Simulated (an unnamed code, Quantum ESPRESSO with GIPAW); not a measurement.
# 23Na and 1H NMR of NaOH, calculated, part 2 of 2

Aim: the magnetic shielding tensor of every site in NaOH and the field gradients at its nuclei.

Quantum ESPRESSO with GIPAW; PBEsol.

So far. Step 3 (Shieldings): An axis of order three or more runs through Na, O and H, so two principal values coincide and the skew is ±1. In this run the largest span is that of O (site symmetry 3m), with principal values 246.3, 246.3 and 282.9 ppm. On O the most shielded direction lies along its short bond to H: a field along the bond can't mix the bonding orbital with those across it, so the paramagnetic term is smallest there. On H the most shielded direction lies along its short bond to O.

### Step 4. Field gradients

Level of this step: DFT, PBEsol, plane-wave PAW, default files, scalar-relativistic, field gradients (unnamed code).

23Na, 2H and 17O have a quadrupole moment, which couples to the field gradient and broadens the lines. The gradient is a property of the ground-state density and needs no response; it is taken from a second code that counts the whole PAW charge. C_Q = eQV_zz/h, with Q = 0.104 barn for 23Na, 0.00285783 barn for 2H, -0.02558 barn for 17O.

This step: DFT, PBEsol, plane-wave PAW, default files (PAW set soft_2), scalar-relativistic, field gradients (unnamed code), on the same atoms.

The input, input.yaml:

```yaml
crystal:
  lattice:
    - [1.9056533842, 1.1002294943, 2.5405123348]
    - [-1.9056533842, 1.1002294943, 2.5405123348]
    - [0.0, -2.2004589887, 2.5405123348]
  atoms:
    - { symbol: Na, position: [0.0273298211, 0.0273298211, 0.0273298211] }
    - { symbol: O, position: [0.4789287871, 0.4789287871, 0.4789287871] }
    - { symbol: H, position: [0.6069463918, 0.6069463918, 0.6069463918] }
kpoints:
  mp_grid: { grid: [7, 7, 7] }
scf:
  occupations: { method: fixed }
hamiltonian:
  xc: pbesol
  pseudopotentials: { kind: paw, frozen_core: stored }
output:
  forces: false
  stress: false
  efg:
    quadrupole_moments_barn: { Na: 0.104, O: -0.02558, H: 0.00285783 }
  write_density: true
  write_potential: true
  elf: true
  volumetric_format: npy
```

Command:

```console
$ dft run input.yaml --threads 4 --pin off --max-ram 8192MiB --backend cpu --events-out ev --progress --plain --runs-dir out
```

Output:

```text
[... set-up, SCF cycles and energies left out ...]
--- PAW observables at the nuclei: V_zz in 10²¹ V/m², potentials from the cell's mean, atoms counted from 1 ---
  atom   1  Na V_zz =    +0.789787   η = 0.0000   by run symmetry: allowed   C_q = +1.9861 MHz
  atom   2  O  V_zz =   +13.882405   η = 0.0000   by run symmetry: allowed   C_q = -8.5866 MHz
  atom   3  H  V_zz =    +4.311496   η = 0.0000   by run symmetry: allowed   C_q = +0.2979 MHz
--- Band table (eV; the first three rows and the last of 44) ---
  k-point 0: bands = ["-47.1787", "-19.2452", "-19.2420", "-19.2420", "-15.3601", "-1.6330", "1.6635", "1.6635", "4.8540", "14.7318", "14.7318", "14.9715"]
  k-point 1: bands = ["-47.1779", "-19.2687", "-19.2456", "-19.2418", "-15.2967", "-1.7615", "1.2526", "1.6472", "5.5200", "13.3313", "14.9230", "15.6381"]
  k-point 2: bands = ["-47.1761", "-19.3242", "-19.2488", "-19.2413", "-15.1538", "-2.0854", "0.6858", "1.6111", "6.7769", "11.8365", "15.2370", "16.0261"]
  k-point 43: bands = ["-47.1701", "-19.3538", "-19.2682", "-19.2621", "-14.8642", "-3.3196", "1.0070", "1.1384", "9.1374", "11.3969", "13.8566", "14.9701"]

[the lines on potentials at the nuclei are left out]
```

It took 1.2 s on 4 threads of Arm Neoverse V1, shared host; peak memory 0.28 GiB; 2.6 s of CPU time.

Among nuclei of half-integer spin the second-order effect is largest for 17O on O (spin 5/2, C_Q -8.59 MHz): at 9.4 T it moves the centre of gravity of the MAS line by -150 ppm from δ_iso, and by a quarter of that at twice the field, by δ_Q = −(3/40)(C_Q/ν0)²(1 + η²/3)[I(I+1) − 3/4]/[I²(2I−1)²] × 10⁶ ppm with ν0 = 54.3 MHz.

### Step 5. Sites, surroundings and shifts

A shielding is counted from the bare nucleus and a shift from a reference compound, with the opposite sign. A fitted line does better than one reference, as its slope takes up part of the functional's error. For ¹H and ⁷Li, with little paramagnetic shielding, slope and scatter come mostly from geometry, vibration and the shape term.

Shifts follow from reference lines fitted to measured solids with this functional and these files. 23Na: δ = (539.3 − σ), zero at aqueous Na+, fitted to 4 measured values, from Na2Si2O5, NaCl, NaF and NaI, with a scatter of 2.1 ppm r.m.s., on σ without the shape term; 1H: δ = (29.97 − σ) / 1.233, zero at TMS, fitted to 10 measured values, from Ca(BH4)2, Ca(OH)2, CsH2PO4, LiBH4, LiH, MgH2, NaH and NH4H2PO4, with a scatter of 0.56 ppm r.m.s. (this compound left out), with σ taken with the shape term of a sphere (7.2 ppm here). Kinds of site that fitted badly were split off after the misses were seen, so the scatter is that of the points kept.

Covalently bonded atoms count as neighbours within 1.18 times the sum of their radii. Otherwise a cation's neighbours lie within 1.2 times its shortest bond (1.3 for large cations, each anion's radius taken off where they differ), and an anion's are the cations that count it.

```csv
site,atom no.,atoms in cell,surroundings,bonds (Å),δ_iso (ppm),C_Q (MHz),η_Q
Na,1,1,NaO6,2.38 to 2.74,18.5,1.99,0.00
O,2,1,hydroxyl; 7 neighbours,0.98 to 2.74,-,-8.59,0.00
H,3,1,bound to O,0.976,-1.82,0.298,0.00
```

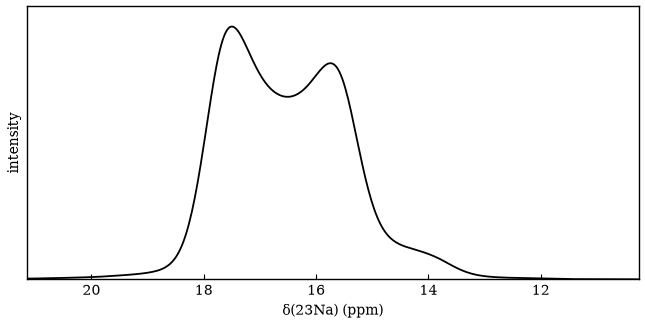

Simulated spectrum: 23Na fast MAS, 20 T (225.4 MHz), central transition to second order, lines broadened by 0.8 ppm; rigid lattice, with dipolar and J couplings and satellite transitions left out. Most prominent maxima (ppm: height): 17.51: 1.00, 15.74: 0.86.

Simulated spectrum, 1H MAS at 100 kHz, 20 T (851.5 MHz), lines broadened by 0.5 ppm; rigid lattice, with dipolar and J couplings left out: a single narrow line at -1.82 ppm.

### Step 6. Other settings and structures

Each row names what was changed: another mesh tests the sampling of the zone; another functional shows how far the paramagnetic term hangs on the exchange-correlation form.

Changes of σ_iso (ppm) against the run above (PBEsol, cutoffs 75 and 450 Ry, mesh 7×7×7).

```csv
run,f-sum miss,Na,O,H
mesh 9×9×9,0.0019,+0.0,+0.4,+0.00
LDA,0.0021,-7.4,-6.8,-0.66
Wu-Cohen,0.0021,+2.3,+0.4,+0.11
mesh 5×5×5 (coarse on purpose),0.0069,-0.6,-5.3,-0.03
```

The largest move is -7.4 ppm, on Na, from LDA.

### Step 7. Results

```
23Na shift                       : 18.5 ppm
23Na size of C_Q                 : 1.99 MHz
1H shift                         : -1.82 ppm
2H size of C_Q                   : 0.298 MHz
17O shielding without shape term : 258.5 ppm
17O size of C_Q                  : 8.59 MHz
```

What this shows: 23Na has one site (NaO6), with isotropic shift 18.5 ppm and C_Q 1.99 MHz. 1H has one site (bound to O), with isotropic shift -1.82 ppm. Going to mesh 9×9×9 changes no isotropic shielding by more than 0.39 ppm, so the main run is converged in that respect. A higher cutoff was not carried through on these files. The run with mesh 5×5×5 is off by 0.59 ppm on Na, and by 5.3 ppm at most. The largest change with the functional is 7.4 ppm in absolute shielding; part of that drops out once each functional has its own reference line. Hydrogen's values are less sure: spans of ¹H carry errors of some ppm on PAW files, the bulk susceptibility matters on its narrow scale, and it is treated as a fixed classical nucleus at 0 K. In PBE checks against another PAW code, field gradients made this way came out (cores as stored) 4 to 9 % larger on O (three silicas and corundum) and 6 % smaller on Al (corundum alone). This build of gipaw.x prints that it is not audited and that its numbers are no references by themselves. It also reports spline_ps as false although the input sets it; why was not traced. The field gradients use PAW files made for PBE. The sphere term behind these shifts is unreliable in hexagonal and trigonal cells, by up to a few ppm. 1 further run of this session failed or came with warnings and is not shown (1 ended with a warning from the program).

[Banner, clock, file and message-heading lines were taken out of the pw.x and gipaw.x logs.]

[Logs are printed without paths, hosts, clocks, repeated set-up lines and the standing remarks that a program may print on its own settings, such as how far it seeks lower states.]

[Hosts, paths, dates, database ids (printed as entryN), source tags and the programs' standing remarks are cut or masked in the printed files.]

[Where no reference line passes its bar on scatter, no shift is given, so a measured shift of this compound may stand uncompared.]

[This study's Quantum ESPRESSO runs used a patched development version (8.0dev).]
